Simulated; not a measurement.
# Run report: Ti$_{2}$H$_{4}$, molecular dynamics

The run: molecular dynamics of Ti$_{2}$H$_{4}$. Method and program: RKS BLYP/6-31G*.

The geometry comes from this level: r2SCAN-D4/def2-TZVP. Figures and captions count atoms from 1; the log counts them from 0 in places.

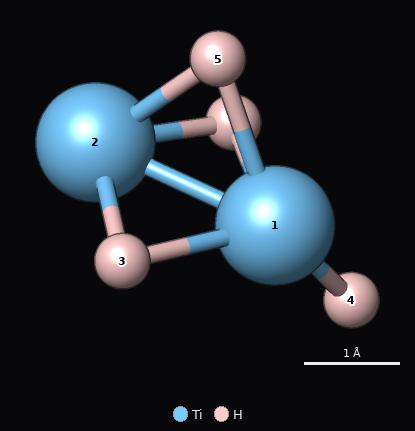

The structure as given in the input (ball-and-stick view, seen at a tilt; atoms are numbered from 1 in the order of the input). Sticks mark near contacts.

The input
```yaml
crystal:
  periodic: [false, false, false]
  atoms:
    - {symbol: Ti, position_ang: [0.091963, 0.434706, -0.667199]}
    - {symbol: Ti, position_ang: [0.150060, -1.022683, 0.868922]}
    - {symbol: H, position_ang: [1.101335, -1.167025, -0.692319]}
    - {symbol: H, position_ang: [-1.498426, 0.852284, -1.308824]}
    - {symbol: H, position_ang: [1.140113, 0.531596, 0.973002]}
    - {symbol: H, position_ang: [-0.985056, 0.371123, 0.826408]}
basis:
  gaussian: {orbitals: "6-31G*"}
hamiltonian: {xc: {name: BLYP}}
md: {timestep: 0.5 fs, n_steps: 15, ensemble: nve, temperature: 1500, initial_velocities: maxwell_boltzmann, seed: 1}
scf: {omitted_lower_state_checks: [starts]}
```

Hardware: 4 threads of Intel Xeon, 31 GiB of memory available, shared host.

Command:
```bash
dft run in.yaml --threads 4 --pin off --events-out ev --progress --plain --max-ram 3916MiB
```

What the program printed
```
Functional definition: BLYP
  name "BLYP"
  cite "Becke, Phys. Rev. A 38, 3098 (1988) doi:10.1103/PhysRevA.38.3098"
  cite "Lee, Yang & Parr, Phys. Rev. B 37, 785 (1988) doi:10.1103/PhysRevB.37.785"
  parameter beta = 0.0042
  parameter a = 0.04918
  parameter b = 0.132
  parameter c = 0.2533
  parameter d = 0.349
  exchange = b88_x(beta = beta)
  correlation = lyp_c(a = a, b = b, c = c, d = d)
these checks for a lower state are left out or cut short: starts
996 factors; their error is unknown
mean field evaluation 1: about -46282.8990 eV, gradient 4.7e1 eV
mean field evaluation 2: about -46220.0684 eV, gradient 1.2e2 eV
mean field evaluation 4: about -46286.6211 eV, gradient 2.9e1 eV
mean field evaluation 8: about -46286.6212 eV, gradient 2.9e1 eV
mean field evaluation 16: about -46289.2308 eV, gradient 1.8e-5 eV
mean field -46289.23082611 eV, -1701.0978568919 hartree, gradient 1.8e-5 eV, S^2 0.000000; 0 other end points of the search recorded, 0 dependent functions left out
the calculation of the forces begins
reference -46289.23114260 eV, -1701.0978685229 hartree; 24, 24 occupied and 56, 56 virtual orbitals, 996 factors
md step     0: t =     0.00 fs  T =  1500.0 K  F+E_penalty+E_count = -46289.23082611 eV  E_kin = 0.775560 eV  conserved = -46288.45526611 eV  (58 SCF iters)
these checks for a lower state are left out or cut short: starts, cluster_reference, orbital_swaps, neighbouring_geometries, increment
996 factors; their error is unknown
mean field -46289.20211602 eV, -1701.0968018156 hartree, gradient 1.5e-5 eV, S^2 0.000000; 0 other end points of the search recorded, 0 dependent functions left out
[... from here on the field's lines of each further geometry are left out, up to the last ...]
md step     1: t =     0.50 fs  T =  1444.5 K  F+E_penalty+E_count = -46289.20211602 eV  E_kin = 0.746858 eV  conserved = -46288.45525768 eV  (35 SCF iters)
md step     2: t =     1.00 fs  T =  1351.9 K  F+E_penalty+E_count = -46289.15413345 eV  E_kin = 0.698992 eV  conserved = -46288.45514111 eV  (36 SCF iters)
md step     3: t =     1.50 fs  T =  1226.6 K  F+E_penalty+E_count = -46289.08912168 eV  E_kin = 0.634212 eV  conserved = -46288.45490988 eV  (37 SCF iters)
md step     4: t =     2.00 fs  T =  1076.4 K  F+E_penalty+E_count = -46289.01109041 eV  E_kin = 0.556519 eV  conserved = -46288.45457182 eV  (37 SCF iters)
md step     5: t =     2.50 fs  T =   911.9 K  F+E_penalty+E_count = -46288.92566598 eV  E_kin = 0.471513 eV  conserved = -46288.45415257 eV  (37 SCF iters)
md step     6: t =     3.00 fs  T =   746.5 K  F+E_penalty+E_count = -46288.83966875 eV  E_kin = 0.385973 eV  conserved = -46288.45369619 eV  (37 SCF iters)
md step     7: t =     3.50 fs  T =   594.1 K  F+E_penalty+E_count = -46288.76042292 eV  E_kin = 0.307163 eV  conserved = -46288.45325974 eV  (35 SCF iters)
md step     8: t =     4.00 fs  T =   468.0 K  F+E_penalty+E_count = -46288.69487379 eV  E_kin = 0.241970 eV  conserved = -46288.45290410 eV  (36 SCF iters)
md step     9: t =     4.50 fs  T =   379.0 K  F+E_penalty+E_count = -46288.64864969 eV  E_kin = 0.195967 eV  conserved = -46288.45268225 eV  (36 SCF iters)
md step    10: t =     5.00 fs  T =   333.9 K  F+E_penalty+E_count = -46288.62524824 eV  E_kin = 0.172621 eV  conserved = -46288.45262768 eV  (36 SCF iters)
md step    11: t =     5.50 fs  T =   334.2 K  F+E_penalty+E_count = -46288.62552412 eV  E_kin = 0.172777 eV  conserved = -46288.45274676 eV  (36 SCF iters)
md step    12: t =     6.00 fs  T =   376.3 K  F+E_penalty+E_count = -46288.64759874 eV  E_kin = 0.194583 eV  conserved = -46288.45301586 eV  (37 SCF iters)
md step    13: t =     6.50 fs  T =   452.3 K  F+E_penalty+E_count = -46288.68721848 eV  E_kin = 0.233831 eV  conserved = -46288.45338706 eV  (37 SCF iters)
md step    14: t =     7.00 fs  T =   550.6 K  F+E_penalty+E_count = -46288.73847662 eV  E_kin = 0.284676 eV  conserved = -46288.45380075 eV  (36 SCF iters)
the calculation of the forces begins
reference -46288.79503289 eV, -1701.0818417866 hartree; 24, 24 occupied and 56, 56 virtual orbitals, 996 factors
these checks for a lower state are left out or cut short: starts
996 factors; their error is unknown
mean field -46288.79472807 eV, -1701.0818305845 hartree, gradient 2.1e-5 eV, S^2 0.000000; 0 other end points of the search recorded, 0 dependent functions left out
the calculation of the forces begins
reference -46288.79503289 eV, -1701.0818417866 hartree; 24, 24 occupied and 56, 56 virtual orbitals, 996 factors
md step    15: t =     7.50 fs  T =   658.6 K  F+E_penalty+E_count = -46288.79472807 eV  E_kin = 0.340530 eV  conserved = -46288.45419777 eV  (16 SCF iters)
```

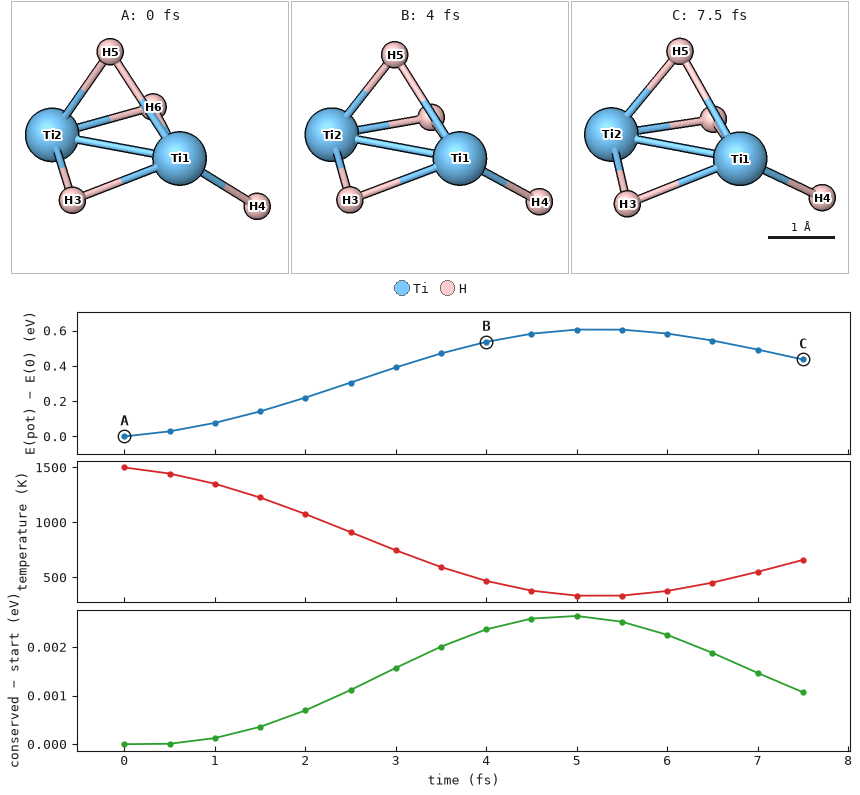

Frames of the molecular dynamics (ball-and-stick, seen at a tilt) above the curves, on which the letters mark them. The trajectory kept here has 16 frames over 7.5 fs. The temperature starts at 1500 K, ranges from 334 to 1500 K and averages 444 K over the second half. The potential energy ends 0.436 eV above its first value. The conserved quantity stays within 0.0026 eV. After an unweighted best fit of the last frame on the first, the root-mean-square displacement is 0.18 Å.

```
Total energy: -46288.79503289 eV, -1701.0818417866 hartree
Atom 0 at     0.094370     0.440097    -0.676674 Å, force    -0.215878    -0.292649    -0.651115 eV/Å
Atom 1 at     0.157634    -1.028840     0.876813 Å, force    -0.962705    -0.623679     0.475924 eV/Å
Atom 2 at     0.927844    -1.299951    -0.644947 Å, force     1.016374     0.086203    -0.711895 eV/Å
Atom 3 at    -1.525800     1.022247    -1.189585 Å, force     0.227119    -0.009820    -0.109518 eV/Å
Atom 4 at     0.814103     0.599002     1.044976 Å, force     0.946933     0.504458     0.059403 eV/Å
Atom 5 at    -0.932169     0.303037     0.663068 Å, force    -1.011844     0.335487     0.937200 eV/Å
Dipole moment:     0.570179    -0.357068     0.134489 e Å
Checks for a lower state left out: starts
```

Trajectory as extended XYZ (Å, eV, eV/Å), 16 frames, from step=0 to step=15
```
6
Properties=species:S:1:pos:R:3:forces:R:3 step=0 time_fs=0.0 energy=-46289.23083 temperature=1500.0
Ti    0.0920    0.4347   -0.6672   -0.1883  -0.0830  -0.0576
Ti    0.1501   -1.0227    0.8689   -0.1191  -0.1938   0.0226
H     1.1013   -1.1670   -0.6923    0.2812   0.0132   0.0145
H    -1.4984    0.8523   -1.3088   -0.0576   0.1059  -0.1331
H     1.1401    0.5316    0.9730    0.0992   0.0217  -0.0356
H    -0.9851    0.3711    0.8264   -0.0154   0.1361   0.1892
6
Properties=species:S:1:pos:R:3:forces:R:3 step=1 time_fs=0.5 energy=-46289.20212 temperature=1444.5
Ti    0.0921    0.4351   -0.6676   -0.1698  -0.0937  -0.1952
Ti    0.1508   -1.0228    0.8692   -0.2344  -0.3753   0.1291
H     1.0737   -1.1741   -0.6772    0.4411  -0.0197  -0.1313
H    -1.5005    0.8622   -1.2989   -0.0535   0.1064  -0.1333
H     1.1069    0.5274    0.9760    0.2345   0.1267  -0.0031
H    -0.9654    0.3571    0.8007   -0.2179   0.2556   0.3338
6
Properties=species:S:1:pos:R:3:forces:R:3 step=2 time_fs=1.0 energy=-46289.15413 temperature=1351.9
Ti    0.0923    0.4355   -0.6679   -0.1407  -0.0996  -0.3499
Ti    0.1515   -1.0228    0.8695   -0.3530  -0.5644   0.2546
H     1.0470   -1.1813   -0.6624    0.6014  -0.0525  -0.2890
H    -1.5027    0.8723   -1.2892   -0.0461   0.1057  -0.1321
H     1.0742    0.5235    0.9790    0.3692   0.2379   0.0306
H    -0.9462    0.3436    0.7759   -0.4308   0.3727   0.4858
6
Properties=species:S:1:pos:R:3:forces:R:3 step=3 time_fs=1.5 energy=-46289.08912 temperature=1226.6
Ti    0.0924    0.4359   -0.6683   -0.1021  -0.1008  -0.5172
Ti    0.1522   -1.0230    0.8699   -0.4728  -0.7541   0.3955
H     1.0219   -1.1886   -0.6482    0.7580  -0.0839  -0.4546
H    -1.5050    0.8826   -1.2799   -0.0354   0.1039  -0.1298
H     1.0424    0.5202    0.9821    0.5000   0.3520   0.0644
H    -0.9280    0.3311    0.7522   -0.6478   0.4829   0.6418
6
Properties=species:S:1:pos:R:3:forces:R:3 step=4 time_fs=2.0 energy=-46289.01109 temperature=1076.4
Ti    0.0926    0.4363   -0.6687   -0.0563  -0.0984  -0.6903
Ti    0.1529   -1.0231    0.8702   -0.5909  -0.9359   0.5453
H     0.9985   -1.1960   -0.6352    0.9064  -0.1126  -0.6223
H    -1.5073    0.8933   -1.2708   -0.0215   0.1009  -0.1265
H     1.0119    0.5177    0.9853    0.6237   0.4650   0.0969
H    -0.9114    0.3197    0.7300   -0.8615   0.5810   0.7969
6
Properties=species:S:1:pos:R:3:forces:R:3 step=5 time_fs=2.5 energy=-46288.92567 temperature=911.9
Ti    0.0927    0.4366   -0.6691   -0.0068  -0.0938  -0.8605
Ti    0.1536   -1.0233    0.8706   -0.7039  -1.1004   0.6955
H     0.9773   -1.2038   -0.6237    1.0417  -0.1371  -0.7847
H    -1.5098    0.9041   -1.2621   -0.0047   0.0965  -0.1226
H     0.9828    0.5163    0.9887    0.7369   0.5721   0.1268
H    -0.8969    0.3096    0.7097   -1.0632   0.6627   0.9454
6
Properties=species:S:1:pos:R:3:forces:R:3 step=6 time_fs=3.0 energy=-46288.83967 temperature=746.5
Ti    0.0929    0.4370   -0.6696    0.0415  -0.0890  -1.0175
Ti    0.1542   -1.0236    0.8710   -0.8079  -1.2380   0.8356
H     0.9586   -1.2119   -0.6140    1.1588  -0.1560  -0.9332
H    -1.5122    0.9152   -1.2537    0.0148   0.0908  -0.1183
H     0.9554    0.5163    0.9925    0.8365   0.6681   0.1527
H    -0.8849    0.3012    0.6917   -1.2437   0.7241   1.0806
6
Properties=species:S:1:pos:R:3:forces:R:3 step=7 time_fs=3.5 energy=-46288.76042 temperature=594.1
Ti    0.0930    0.4374   -0.6702    0.0834  -0.0863  -1.1504
Ti    0.1548   -1.0239    0.8714   -0.8987  -1.3401   0.9543
H     0.9426   -1.2203   -0.6065    1.2532  -0.1677  -1.0589
H    -1.5146    0.9265   -1.2455    0.0365   0.0838  -0.1139
H     0.9301    0.5179    0.9966    0.9197   0.7477   0.1734
H    -0.8759    0.2945    0.6763   -1.3940   0.7626   1.1955
6
Properties=species:S:1:pos:R:3:forces:R:3 step=8 time_fs=4.0 energy=-46288.69487 temperature=468.0
Ti    0.0932    0.4377   -0.6708    0.1133  -0.0884  -1.2487
Ti    0.1553   -1.0243    0.8719   -0.9727  -1.3996   1.0407
H     0.9297   -1.2292   -0.6016    1.3208  -0.1709  -1.1531
H    -1.5169    0.9381   -1.2377    0.0600   0.0755  -0.1097
H     0.9070    0.5213    1.0012    0.9846   0.8062   0.1875
H    -0.8702    0.2897    0.6638   -1.5059   0.7772   1.2833
6
Properties=species:S:1:pos:R:3:forces:R:3 step=9 time_fs=4.5 energy=-46288.64865 temperature=379.0
Ti    0.0933    0.4381   -0.6714    0.1262  -0.0971  -1.3036
Ti    0.1558   -1.0247    0.8725   -1.0272  -1.4123   1.0862
H     0.9199   -1.2384   -0.5995    1.3591  -0.1645  -1.2089
H    -1.5191    0.9497   -1.2300    0.0848   0.0659  -0.1062
H     0.8862    0.5266    1.0061    1.0302   0.8398   0.1943
H    -0.8681    0.2866    0.6543   -1.5732   0.7682   1.3382
6
Properties=species:S:1:pos:R:3:forces:R:3 step=10 time_fs=5.0 energy=-46288.62525 temperature=333.9
Ti    0.0935    0.4384   -0.6721    0.1186  -0.1140  -1.3090
Ti    0.1563   -1.0253    0.8731   -1.0606  -1.3768   1.0852
H     0.9134   -1.2481   -0.6002    1.3669  -0.1475  -1.2219
H    -1.5211    0.9616   -1.2227    0.1103   0.0552  -0.1034
H     0.8679    0.5339    1.0116    1.0564   0.8462   0.1929
H    -0.8698    0.2855    0.6480   -1.5917   0.7369   1.3562
6
Properties=species:S:1:pos:R:3:forces:R:3 step=11 time_fs=5.5 energy=-46288.62552 temperature=334.2
Ti    0.0937    0.4388   -0.6729    0.0887  -0.1392  -1.2628
Ti    0.1566   -1.0259    0.8737   -1.0731  -1.2949   1.0365
H     0.9102   -1.2581   -0.6039    1.3447  -0.1196  -1.1908
H    -1.5228    0.9736   -1.2156    0.1359   0.0433  -0.1018
H     0.8521    0.5433    1.0175    1.0641   0.8248   0.1829
H    -0.8753    0.2861    0.6450   -1.5603   0.6855   1.3359
6
Properties=species:S:1:pos:R:3:forces:R:3 step=12 time_fs=6.0 energy=-46288.64760 temperature=376.3
Ti    0.0939    0.4391   -0.6738    0.0368  -0.1719  -1.1669
Ti    0.1570   -1.0265    0.8744   -1.0664  -1.1712   0.9433
H     0.9101   -1.2684   -0.6104    1.2946  -0.0810  -1.1181
H    -1.5242    0.9857   -1.2087    0.1611   0.0307  -0.1015
H     0.8389    0.5546    1.0238    1.0547   0.7767   0.1642
H    -0.8845    0.2883    0.6451   -1.4808   0.6168   1.2788
6
Properties=species:S:1:pos:R:3:forces:R:3 step=13 time_fs=6.5 energy=-46288.68722 temperature=452.3
Ti    0.0940    0.4395   -0.6747   -0.0344  -0.2102  -1.0269
Ti    0.1572   -1.0273    0.8752   -1.0434  -1.0125   0.8123
H     0.9132   -1.2789   -0.6196    1.2203  -0.0328  -1.0088
H    -1.5252    0.9978   -1.2021    0.1850   0.0174  -0.1026
H     0.8282    0.5678    1.0306    1.0304   0.7045   0.1370
H    -0.8973    0.2920    0.6484   -1.3579   0.5335   1.1890
6
Properties=species:S:1:pos:R:3:forces:R:3 step=14 time_fs=7.0 energy=-46288.73848 temperature=550.6
Ti    0.0942    0.4398   -0.6757   -0.1205  -0.2514  -0.8515
Ti    0.1575   -1.0280    0.8760   -1.0075  -0.8270   0.6530
H     0.9192   -1.2894   -0.6313    1.1259   0.0236  -0.8706
H    -1.5257    1.0100   -1.1957    0.2072   0.0038  -0.1053
H     0.8200    0.5827    1.0377    0.9937   0.6122   0.1018
H    -0.9133    0.2970    0.6544   -1.1988   0.4387   1.0726
6
Properties=species:S:1:pos:R:3:forces:R:3 step=15 time_fs=7.5 energy=-46288.79473 temperature=658.6
Ti    0.0944    0.4401   -0.6767   -0.2159  -0.2926  -0.6511
Ti    0.1576   -1.0288    0.8768   -0.9627  -0.6237   0.4759
H     0.9278   -1.3000   -0.6449    1.0164   0.0862  -0.7119
H    -1.5258    1.0222   -1.1896    0.2271  -0.0098  -0.1095
H     0.8141    0.5990    1.0450    0.9469   0.5045   0.0594
H    -0.9322    0.3030    0.6631   -1.0118   0.3355   0.9372
```

Summary

```tsv
quantity	value
outcome	finished
mean temperature over the second half	444 K
trajectory	15 steps, 7.5 fs
ensemble	nve
temperature in the input	1500 K
time step	0.5 fs
potential energy (last step)	−46288.7950 eV
SCF solution under orbital rotations (last step)	stable
largest force (length of the vector) (last step)	1.419 eV/Å
dipole moment (last step)	3.30 D
wall time	12 s (CPU time 41 s)
peak memory	0.29 GiB
```

Notes

So short a trajectory is not equilibrated.
